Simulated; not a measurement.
## MnFeGe: parallel and opposed starts

Aim: find out whether MnFeGe carries moments, and which collinear order costs least.

Calculated with an electronic-structure code; PBEsol; plane-wave spin-polarised DFT, collinear, default PAW files, self-consistent single point.

## Step 1: Set-up

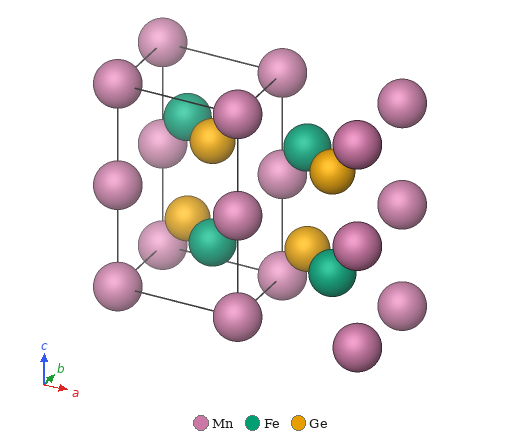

The starting structure, seen slightly off an axis (manganese pink, iron teal, germanium orange). 2×1×1 cells are drawn. Some periodic images of atoms are drawn too.

## Step 2: Order 1, typed as ferro ++++

The first start has every moment pointing the same way.

input.yaml reads:

```yaml
crystal:
  lattice:
    - [4.1007940954, 0.0, 0.0]
    - [-2.0503970477, 3.5513918623, 0.0]
    - [0.0, 0.0, 5.046899]
  atoms:
    - { symbol: Mn, position: [0.0, 0.0, 0.0], spin: 3.5 }
    - { symbol: Mn, position: [0.0, 0.0, 0.5], spin: 3.5 }
    - { symbol: Fe, position: [0.33333333, 0.66666667, 0.75], spin: 2.8 }
    - { symbol: Fe, position: [0.66666667, 0.33333333, 0.25], spin: 2.8 }
    - { symbol: Ge, position: [0.33333333, 0.66666667, 0.25] }
    - { symbol: Ge, position: [0.66666667, 0.33333333, 0.75] }
magnetization:
  spin_polarized: true
kpoints:
  mp_grid: { grid: [10, 10, 8] }
hamiltonian:
  xc: pbesol
scf:
  occupations: { method: fermi_dirac, width: 0.1 }
  lower_state_search: "off"
checkpoint:
  write: ground.run
  compress: false
  write_wavefunctions: false
  write_every: 100000
```

Started as:

```console
> dft run input.yaml --threads 4 --pin off --max-ram 8192MiB --backend cpu --events-out ev --progress --plain --runs-dir out
```

Numbers of over 12 decimals in the logs are rounded to 6 here.

The log of the run:

```text
Engine: dft, aarch64-unknown-linux-gnu
Pseudopotentials: kind: paw
Pseudopotential: Mn, paw, valence charge 15, recommended cutoff 420 eV (normal), Mn.paw
Pseudopotential: Fe, paw, valence charge 16, recommended cutoff 420 eV (normal), Fe.paw
Pseudopotential: Ge, paw, valence charge 14, recommended cutoff 420 eV (normal), Ge.paw
Functional definition: PBEsol
  exchange = pbesol_x
  correlation = pbesol_c
Crystal: 6 atoms, lattice volume = 73.501 Å³
Basis set: ecut = 420 eV, 1409 PW (Γ)
Bands: 62, of which v1, the nominal top of the filled ones, is band 45 counted from 1 (44 counted from 0)
Symmetry: 24 space group operations
Space group: P63/mmc (ITA 194), of the structure as read, at distance tolerance 4.2e-5 Å
Magnetic group: BNS 194.263 (UNI 1493), of the structure as read, at distance tolerance 4.2e-5 Å
k-points: 70 of 800
Non-local potential: Mn, projectors of the file, l = 0: 3, l = 1: 2, l = 2: 3, l = 3: 1
Non-local potential: Fe, projectors of the file, l = 0: 3, l = 1: 2, l = 2: 3, l = 3: 1
Non-local potential: Ge, projectors of the file, l = 0: 2, l = 1: 2, l = 2: 3, l = 3: 1
PAW form: soft (Blöchl's): semilocal exchange-correlation on the pseudo side does not see the compensation charge
PAW frozen core: Mn, regenerated for the run's functional, and the local potential with it (the file was generated under x = pbe(κ = 0.804, μ = 0.219515), c = pbe(β = 0.066725))
PAW frozen core: Fe, regenerated for the run's functional, and the local potential with it (the file was generated under x = pbe(κ = 0.804, μ = 0.219515), c = pbe(β = 0.066725))
PAW frozen core: Ge, regenerated for the run's functional, and the local potential with it (the file was generated under x = pbe(κ = 0.804, μ = 0.219515), c = pbe(β = 0.066725))
PAW one-centre angular grid: Mn, 590 points (default); XC on 64 Gauss nodes
PAW one-centre angular grid: Fe, 590 points (default); XC on 64 Gauss nodes
PAW one-centre angular grid: Ge, 590 points (default); XC on 64 Gauss nodes
Initial density: superposition of atomic densities (chi_scale 0.1, normalization cell)
Starting moments: Σ|m| = 12.6 μB on 4 of 6 sites
Initial wavefunctions: pseudopotential atomic-orbital guess
Functional: x = pbesol(κ = 0.804, μ = 0.123457), c = pbesol(β = 0.046)
SCF iter   1: F=—  HF=-25142.326082 eV  |F-HF|=—  |Δ(HF+E_count)|=         —  Δρ=7.59e-2 (↑5.98e-2 ↓7.59e-2)  dr2=3.12e0  dr2_m=2.62e0  M=9.102 μB ∫|m|=9.558 μB  β_m=0.30  ethr=3.10e-3  ⟨swp⟩=5.5  Hψ=27790  notcnv=0  defer=71
preconditioner: auto → Kerker (q_TF=auto, 2.822 Å⁻¹)  [metal: Δε(μ)=0.001 eV  Ē_g=15.068 eV  σ=0.100 eV  W_gap=0.00  n_scr=22 (ndim 8)  ℏωp=33.0 eV  f_vac=0.000  D(μ)=6.86/eV (n_scr^D=84)]
spin=Collinear: Kerker preconditioning applied to the charge; magnetization (m = ρ↑ − ρ↓) channel mixes plain (no charge-response kernel on spin).
SCF iter   2: F=—  HF=-25142.676725 eV  |F-HF|=—  |Δ(HF+E_count)|=   3.51e-1  Δρ=5.87e-2 (↑5.65e-2 ↓5.87e-2)  dr2=5.60e0  dr2_m=9.67e-1  M=9.331 μB ∫|m|=9.789 μB  β_m=0.30  ethr=3.10e-3  ⟨swp⟩=2.2  Hψ=11699  notcnv=0  defer=645
SCF iter   3: F=—  HF=-25142.705911 eV  |F-HF|=—  |Δ(HF+E_count)|=   2.92e-2  Δρ=4.52e-2 (↑4.52e-2 ↓4.46e-2)  dr2=1.02e0  dr2_m=1.17e0  M=8.628 μB ∫|m|=9.161 μB  β_m=0.30  ethr=3.10e-3  ⟨swp⟩=2.0  Hψ=9554  notcnv=0  defer=644
SCF iter   4: F=—  HF=-25142.615529 eV  |F-HF|=—  |Δ(HF+E_count)|=   9.04e-2  Δρ=2.99e-2 (↑2.99e-2 ↓2.86e-2)  dr2=7.92e-2  dr2_m=5.62e-1  M=8.589 μB ∫|m|=9.137 μB  β_m=0.30  ethr=1.14e-3  ⟨swp⟩=2.1  Hψ=13492  notcnv=0  defer=642
SCF iter   5: F=—  HF=-25142.692929 eV  |F-HF|=—  |Δ(HF+E_count)|=   7.74e-2  Δρ=2.68e-2 (↑2.59e-2 ↓2.68e-2)  dr2=1.52e-2  dr2_m=4.62e-1  M=8.339 μB ∫|m|=8.903 μB  β_m=0.30  ethr=8.80e-5  ⟨swp⟩=2.6  Hψ=14696  notcnv=0  defer=613
SCF iter   6: F=—  HF=-25142.748268 eV  |F-HF|=—  |Δ(HF+E_count)|=   5.53e-2  Δρ=2.20e-2 (↑2.20e-2 ↓2.19e-2)  dr2=1.08e-3  dr2_m=3.24e-1  M=8.188 μB ∫|m|=8.757 μB  β_m=0.30  ethr=1.69e-5  ⟨swp⟩=2.0  Hψ=13692  notcnv=0  defer=613
SCF iter   7: F=—  HF=-25142.788885 eV  |F-HF|=—  |Δ(HF+E_count)|=   4.06e-2  Δρ=2.06e-2 (↑2.01e-2 ↓2.06e-2)  dr2=2.24e-2  dr2_m=2.74e-1  M=7.998 μB ∫|m|=8.570 μB  β_m=0.30  ethr=1.20e-6  ⟨swp⟩=2.0  Hψ=14311  notcnv=0  defer=613
SCF iter   8: F=—  HF=-25142.818500 eV  |F-HF|=—  |Δ(HF+E_count)|=   2.96e-2  Δρ=1.76e-2 (↑1.76e-2 ↓1.76e-2)  dr2=1.01e-2  dr2_m=2.07e-1  M=7.863 μB ∫|m|=8.432 μB  β_m=0.30  ethr=1.20e-6  ⟨swp⟩=2.0  Hψ=14510  notcnv=0  defer=613
SCF iter   9: F=—  HF=-25142.839903 eV  |F-HF|=—  |Δ(HF+E_count)|=   2.14e-2  Δρ=1.48e-2 (↑1.48e-2 ↓1.47e-2)  dr2=6.03e-4  dr2_m=1.47e-1  M=7.763 μB ∫|m|=8.328 μB  β_m=0.30  ethr=1.20e-6  ⟨swp⟩=2.0  Hψ=13069  notcnv=0  defer=607
SCF iter  10: F=—  HF=-25142.856167 eV  |F-HF|=—  |Δ(HF+E_count)|=   1.63e-2  Δρ=1.40e-2 (↑1.40e-2 ↓1.40e-2)  dr2=7.76e-3  dr2_m=1.31e-1  M=7.628 μB ∫|m|=8.187 μB  β_m=0.30  ethr=6.70e-7  ⟨swp⟩=2.0  Hψ=13565  notcnv=0  defer=607
[...]
spin-set hold released at iteration 12 (site moments contracting): the magnetisation degrees of freedom join the quasi-Newton model from the next iteration; the mixer history was flushed
[...]
SCF iter  19: F=—  HF=-25142.936405 eV  |F-HF|=—  |Δ(HF+E_count)|=   5.37e-3  Δρ=4.37e-3 (↑1.25e-3 ↓4.37e-3)  dr2=1.70e-2  dr2_m=3.05e-3  M=6.324 μB ∫|m|=6.759 μB  β_m=0.71  ethr=6.70e-7  ⟨swp⟩=2.2  Hψ=14869  notcnv=0  defer=590
SCF iter  20: F=—  HF=-25142.938039 eV  |F-HF|=—  |Δ(HF+E_count)|=   1.63e-3  Δρ=1.35e-3 (↑1.17e-3 ↓1.35e-3)  dr2=2.18e-4  dr2_m=9.93e-4  M=6.203 μB ∫|m|=6.626 μB  β_m=0.79  ethr=6.70e-7  ⟨swp⟩=2.2  Hψ=15005  notcnv=0  defer=585
SCF iter  21: F=—  HF=-25142.940202 eV  |F-HF|=—  |Δ(HF+E_count)|=   2.16e-3  Δρ=1.43e-3 (↑1.43e-3 ↓4.10e-4)  dr2=2.68e-3  dr2_m=2.21e-4  M=6.007 μB ∫|m|=6.419 μB  β_m=0.87  ethr=2.42e-7  ⟨swp⟩=2.8  Hψ=15867  notcnv=0  defer=585
SCF iter  22: F=—  HF=-25142.940873 eV  |F-HF|=—  |Δ(HF+E_count)|=   6.71e-4  Δρ=1.12e-3 (↑1.12e-3 ↓5.00e-4)  dr2=2.25e-3  dr2_m=8.02e-5  M=5.893 μB ∫|m|=6.300 μB  β_m=0.91  ethr=2.42e-7  ⟨swp⟩=2.2  Hψ=15275  notcnv=0  defer=576
SCF iter  23: F=—  HF=-25142.941085 eV  |F-HF|=—  |Δ(HF+E_count)|=   2.11e-4  Δρ=3.97e-4 (↑3.05e-4 ↓3.97e-4)  dr2=3.79e-4  dr2_m=1.93e-5  M=5.738 μB ∫|m|=6.145 μB  β_m=0.84  ethr=2.42e-7  ⟨swp⟩=2.7  Hψ=15339  notcnv=0  defer=576
SCF iter  24: F=—  HF=-25142.941064 eV  |F-HF|=—  |Δ(HF+E_count)|=   2.04e-5  Δρ=2.25e-4 (↑2.25e-4 ↓7.04e-5)  dr2=6.69e-5  dr2_m=4.47e-6  M=5.743 μB ∫|m|=6.150 μB  β_m=0.92  ethr=2.42e-7  ⟨swp⟩=2.0  Hψ=10151  notcnv=0  defer=580
SCF iter  25: F=—  HF=-25142.941077 eV  |F-HF|=—  |Δ(HF+E_count)|=   1.28e-5  Δρ=9.67e-5 (↑9.67e-5 ↓7.74e-5)  dr2=2.10e-5  dr2_m=1.27e-7  M=5.765 μB ∫|m|=6.172 μB  β_m=0.73  ethr=7.44e-8  ⟨swp⟩=2.0  Hψ=10760  notcnv=0  defer=580
SCF iter  26: F=—  HF=-25142.941076 eV  |F-HF|=—  |Δ(HF+E_count)|=   1.18e-6  Δρ=1.69e-5 (↑1.69e-5 ↓1.37e-5)  dr2=3.72e-7  dr2_m=7.54e-8  M=5.771 μB ∫|m|=6.178 μB  β_m=0.81  ethr=2.33e-8  ⟨swp⟩=1.6  Hψ=9062  notcnv=0  defer=580
SCF iter  27: F=—  HF=-25142.941076 eV  |F-HF|=—  |Δ(HF+E_count)|=   1.39e-8  Δρ=2.47e-5 (↑1.68e-5 ↓2.47e-5)  dr2=1.41e-6  dr2_m=3.96e-8  M=5.768 μB ∫|m|=6.175 μB  β_m=0.81  ethr=4.13e-10  ⟨swp⟩=2.3  Hψ=14193  notcnv=0  defer=580
SCF iter  28: F=-25142.941076 eV  HF=-25142.941076 eV  |F-HF|=8.53e-9  |Δ(HF+E_count)|=   2.20e-9  Δρ=3.69e-6 (↑3.69e-6 ↓3.40e-6)  dr2=1.04e-8  dr2_m=4.34e-9  M=5.769 μB ∫|m|=6.176 μB  ethr=1.11e-10  ⟨swp⟩=1.2  Hψ=19853  notcnv=0
SCF 1 converged in 28 iterations: F = -25142.941076 eV  dr2 = 1.04e-8
  greatest PAW one-centre occupation: 1.001 electrons in one spin orbital (limit 2), on the Fe atom at site 3 (counted from 0), in its partial waves of l = 1
SCF converged after 28 iterations
Magnetization: 5.7694 μB (47.8847 up, 42.1153 down)
Absolute magnetization: 6.1790 μB (∫|ρ↑−ρ↓|, with the PAW one-centre terms)
Spin contamination: 0.2853 ħ² per cell (⟨S²⟩ above its minimum at these occupations)
Per-site moments (μB) at R_I (Å): [(2.336300, 1.04092291875), (2.336300, 1.04092291875), (0.528109, 0.976633), (0.528109, 0.976633), (-0.048372, 0.976633), (-0.048372, 0.976633)]
Free energy (F): -25142.941076 eV
Harris-Foulkes:  -25142.941076 eV  (|F-HF|=8.53e-9)
Internal energy: -25142.769136 eV  (E = F + TS)
E sigma→0 (E₀):  -25142.855106 eV
Entropy (-TS):   -0.171940 eV (-28.657 meV/atom)
Fermi energy:    17.594844 eV
--- Per-component energies (eV) ---
  E_band       = -882.216160
  E_kinetic    = 1552.665219
  E_local      = -11353.195552  (includes V_loc(G=0)·N_el)
  E_nonlocal   = 1768.824213
  E_hartree    = 4852.855032
  E_xc         = -615.447105
  E_vxc        = -729.996231  (∫ρ·V_xc dr)
  E_paw        = -9173.806810  (= ΣΔE_a)
  E_vpaw       = -1826.233724  (= ΣTr[D̂ρ^β])
  E_aug_tail   = 0.002307  (compensation charges beyond the density's cutoff)
  E_ewald      = -12177.200017
  E_core_change = 2.533576  (= ΣΔE_core)
  E_smearing   = -0.171940  (= −TS)
  E_closure    = -0.000000  (closes the sum)
  Σ components = -25142.941076   (vs F -25142.941076, Δ=0.00e0)
```

The job ended after 19 s (4 threads of Arm Neoverse V2, shared host; peak memory 0.73 GiB; 72 s of CPU time).

Site moment by atom:

```tsv
atom	site moment (μB)
Mn1	2.34
Mn2	2.34
Fe3	0.53
Fe4	0.53
Ge5	-0.05
Ge6	-0.05
```

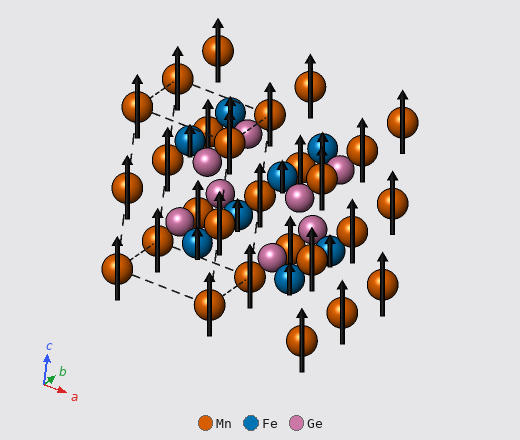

Site moment as arrows, the longest 2.34 μB. Up and down stand for the sign. Arrows give size and sign along the axis of quantisation, drawn up and down the page. Each arrow also spans its atom, so small moments look longer than they are. 2×2×1 cells are drawn. Some periodic images of atoms are drawn too.

The run ends ferromagnetic, with moments up to 2.34 μB.

## Step 3: Order 2, typed as antiferro +−+−

Now an order with opposed moments, at the same cutoff and smearing.

input.yaml, the sections that differ from step 2:

```yaml
crystal:
  lattice:
    - [4.1007940954, 0.0, 0.0]
    - [-2.0503970477, 3.5513918623, 0.0]
    - [0.0, 0.0, 5.046899]
  atoms:
    - { symbol: Mn, position: [0.0, 0.0, 0.0], spin: 3.5 }
    - { symbol: Mn, position: [0.0, 0.0, 0.5], spin: -3.5 }
    - { symbol: Fe, position: [0.33333333, 0.66666667, 0.75], spin: 2.8 }
    - { symbol: Fe, position: [0.66666667, 0.33333333, 0.25], spin: -2.8 }
    - { symbol: Ge, position: [0.33333333, 0.66666667, 0.25] }
    - { symbol: Ge, position: [0.66666667, 0.33333333, 0.75] }
# magnetization, kpoints, hamiltonian, scf, checkpoint: as in step 2
```

The log of the run:

```text
[...]
Crystal: 6 atoms, lattice volume = 73.501 Å³
Basis set: ecut = 420 eV, 1409 PW (Γ)
Bands: 62, of which v1, the nominal top of the filled ones, is band 45 counted from 1 (44 counted from 0)
Symmetry: 6 space group operations
[...]
k-points: 94 of 800 (time reversal used)
[...]
Starting moments: Σ|m| = 12.6 μB on 4 of 6 sites
Starting magnetic order: altermagnet, g-wave, bulk spin-momentum locking; spin-degenerate planes through Γ normal to [0 0 1], [1 -1 0], [1 2 0], [2 1 0] of the run's lattice
[...]
SCF iter   1: F=—  HF=-25142.551706 eV  |F-HF|=—  |Δ(HF+E_count)|=         —  Δρ=8.31e-2 (↑8.31e-2 ↓8.31e-2)  dr2=7.62e0  dr2_m=3.29e0  M=0.000 μB ∫|m|=9.353 μB  β_m=0.30  ethr=3.10e-3  ⟨swp⟩=4.8  Hψ=37066  notcnv=0  defer=303
[...]
SCF iter  30: F=-25142.893467 eV  HF=-25142.893467 eV  |F-HF|=1.78e-8  |Δ(HF+E_count)|=   1.21e-9  Δρ=2.95e-6 (↑2.95e-6 ↓2.36e-6)  dr2=1.81e-8  dr2_m=1.14e-9  M=0.000 μB ∫|m|=6.000 μB  ethr=8.61e-11  ⟨swp⟩=1.1  Hψ=32423  notcnv=0
SCF 1 converged in 30 iterations: F = -25142.893467 eV  dr2 = 1.81e-8
[...]
SCF converged after 30 iterations
an eigenvalue changed by more than its tolerance at an iteration that met the thresholds in force, so the SCF went on 1 time: the last check found none over its tolerance
Magnetization: 0.0003 μB (45.0001 up, 44.9999 down)
Absolute magnetization: 6.1519 μB (∫|ρ↑−ρ↓|, with the PAW one-centre terms)
[...]
Per-site moments (μB) at R_I (Å): [(2.636421, 1.04092291875), (-2.636504, 1.04092291875), (0.000212337, 0.976633), (0.000132663, 0.976633), (-3.5457402293895313e-6, 0.976633), (-4.171590542513964e-6, 0.976633)]
Free energy (F): -25142.893467 eV
[...]
Internal energy: -25142.703186 eV  (E = F + TS)
E sigma→0 (E₀):  -25142.798327 eV
Entropy (-TS):   -0.190281 eV (-31.714 meV/atom)
Fermi energy:    17.756525 eV
[...]
```

Wall time 54 s (4 threads); peak memory 0.87 GiB; 3.5 min of CPU time.

Site moment by atom:

```tsv
atom	site moment (μB)
Mn1	2.64
Mn2	-2.64
Fe3	0.00
Fe4	0.00
Ge5	0.00
Ge6	0.00
```

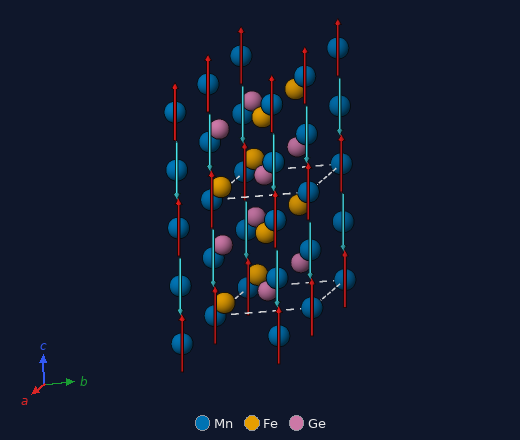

Site moment as arrows, the longest 2.64 μB. Up and down stand for the sign. Arrows give size and sign along the axis of quantisation, drawn up and down the page. The two directions have two colours. 2×1×2 cells are drawn. Some periodic images of atoms are drawn too.

The run ends antiferromagnetic, with moments up to 2.64 μB; some typed moments fell under 0.15 μB, 7.93 meV an atom above the first run in free energy.

## Step 4: Start 3: antiferro q=(0,1/2,0) +−−++−+−

Wavevectors q are in fractions of the reciprocal vectors of the first cell as typed.

The cell is doubled to 12 atoms to hold this order.

input.yaml, the sections that differ from step 3:

```yaml
crystal:
  lattice:
    - [4.1007940954, 0.0, 0.0]
    - [-4.1007940954, 7.1027837246, 0.0]
    - [0.0, 0.0, 5.046899]
  atoms:
    - { symbol: Mn, position: [0.0, 0.0, 0.0], spin: 3.5 }
    - { symbol: Mn, position: [0.0, 0.5, 0.0], spin: -3.5 }
    - { symbol: Mn, position: [0.0, 0.0, 0.5], spin: -3.5 }
    - { symbol: Mn, position: [0.0, 0.5, 0.5], spin: 3.5 }
    - { symbol: Fe, position: [0.33333333, 0.333333335, 0.75], spin: 2.8 }
    - { symbol: Fe, position: [0.33333333, 0.833333335, 0.75], spin: -2.8 }
    - { symbol: Fe, position: [0.66666667, 0.166666665, 0.25], spin: 2.8 }
    - { symbol: Fe, position: [0.66666667, 0.666666665, 0.25], spin: -2.8 }
    - { symbol: Ge, position: [0.33333333, 0.333333335, 0.25] }
    - { symbol: Ge, position: [0.33333333, 0.833333335, 0.25] }
    - { symbol: Ge, position: [0.66666667, 0.166666665, 0.75] }
    - { symbol: Ge, position: [0.66666667, 0.666666665, 0.75] }
kpoints:
  mp_grid: { grid: [10, 5, 8] }
# magnetization, hamiltonian, scf, checkpoint: as in step 3
```

The log of the run:

```text
[...]
Crystal: 12 atoms, lattice volume = 147.001 Å³
Basis set: ecut = 420 eV, 2855 PW (Γ)
Bands: 124, of which v1, the nominal top of the filled ones, is band 90 counted from 1 (89 counted from 0)
Symmetry: 4 space group operations
[...]
k-points: 90 of 400 (time reversal used)
[...]
Starting moments: Σ|m| = 25.2 μB on 8 of 12 sites
[...]
Free energy (F): -50285.786764 eV
[...]
Internal energy: -50285.419247 eV  (E = F + TS)
E sigma→0 (E₀):  -50285.603006 eV
Entropy (-TS):   -0.367517 eV (-30.626 meV/atom)
Fermi energy:    17.742638 eV
[...]
[key lines of the parts left out:]
SCF converged after 23 iterations
Magnetization: 0.0000 μB (90.0000 up, 90.0000 down)
```

It took 100 s on 4 threads; peak memory 2 GiB.

Site moment by atom:

```tsv
atom	site moment (μB)
Mn1	2.58
Mn2	-2.58
Mn3	-2.58
Mn4	2.58
Fe5	0.00
Fe6	0.00
Fe7	0.00
Fe8	0.00
Ge9	0.00
Ge10	0.00
Ge11	0.00
Ge12	0.00
```

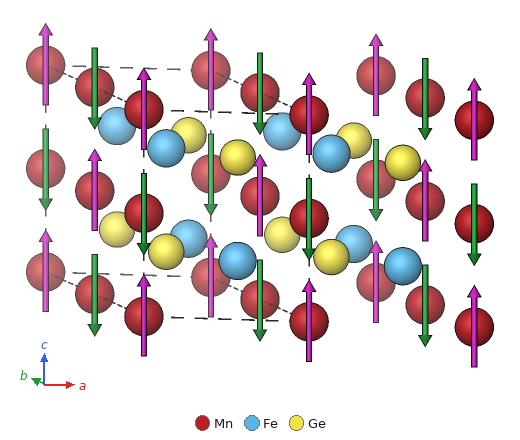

Site moment as arrows, the longest 2.58 μB. Up and down stand for the sign. Arrows give size and sign along the axis of quantisation, drawn up and down the page. The two directions have two colours. 2×1×1 cells are drawn. Some periodic images of atoms are drawn too.

The run ends antiferromagnetic, with moments up to 2.58 μB; some typed moments fell under 0.15 μB, 7.95 meV an atom above the first run in free energy.

## Step 5: Run 4 (antiferro q=(0,1/2,0) +−−++−−+)

A self-consistent run from these starting moments shows which magnetic state they lead to.

This order needs a doubled cell of 12 atoms.

input.yaml, as its differences from that of step 4:

```diff
@@ -12,4 +12,4 @@
     - { symbol: Fe, position: [0.33333333, 0.833333335, 0.75], spin: -2.8 }
-    - { symbol: Fe, position: [0.66666667, 0.166666665, 0.25], spin: 2.8 }
-    - { symbol: Fe, position: [0.66666667, 0.666666665, 0.25], spin: -2.8 }
+    - { symbol: Fe, position: [0.66666667, 0.166666665, 0.25], spin: -2.8 }
+    - { symbol: Fe, position: [0.66666667, 0.666666665, 0.25], spin: 2.8 }
     - { symbol: Ge, position: [0.33333333, 0.333333335, 0.25] }
```

The log of the run:

```text
[...]
Crystal: 12 atoms, lattice volume = 147.001 Å³
Basis set: ecut = 420 eV, 2855 PW (Γ)
Bands: 124, of which v1, the nominal top of the filled ones, is band 90 counted from 1 (89 counted from 0)
Symmetry: 4 space group operations
[...]
k-points: 126 of 400
[...]
Starting moments: Σ|m| = 25.2 μB on 8 of 12 sites
[...]
Free energy (F): -50285.786764 eV
[...]
Internal energy: -50285.419256 eV  (E = F + TS)
E sigma→0 (E₀):  -50285.603010 eV
Entropy (-TS):   -0.367508 eV (-30.626 meV/atom)
Fermi energy:    17.742673 eV
[...]
[key lines of the parts left out:]
SCF converged after 25 iterations
Magnetization: 0.0000 μB (90.0000 up, 90.0000 down)
```

Elapsed: 70 s, on 4 threads; peak memory 2.6 GiB.

The run ends antiferromagnetic, with moments up to 2.58 μB; some typed moments fell under 0.15 μB, 7.95 meV an atom above the first run in free energy.

(Part 1 of 2 ends here.)

[Logs and program files are shortened in this print: banners, set-up blocks, solver, clock and traceback lines can be left out without a mark of their own.]

[Logs are printed without paths, hosts, clocks, repeated set-up lines and the standing remarks that a program may print on its own settings, such as how far it seeks lower states.]

[Hosts, paths, dates, database ids (printed as entryN), source tags and the programs' standing remarks are cut or masked in the printed files.]

[Where a cell is said to come from a database of computed structures, the database is the Materials Project.]
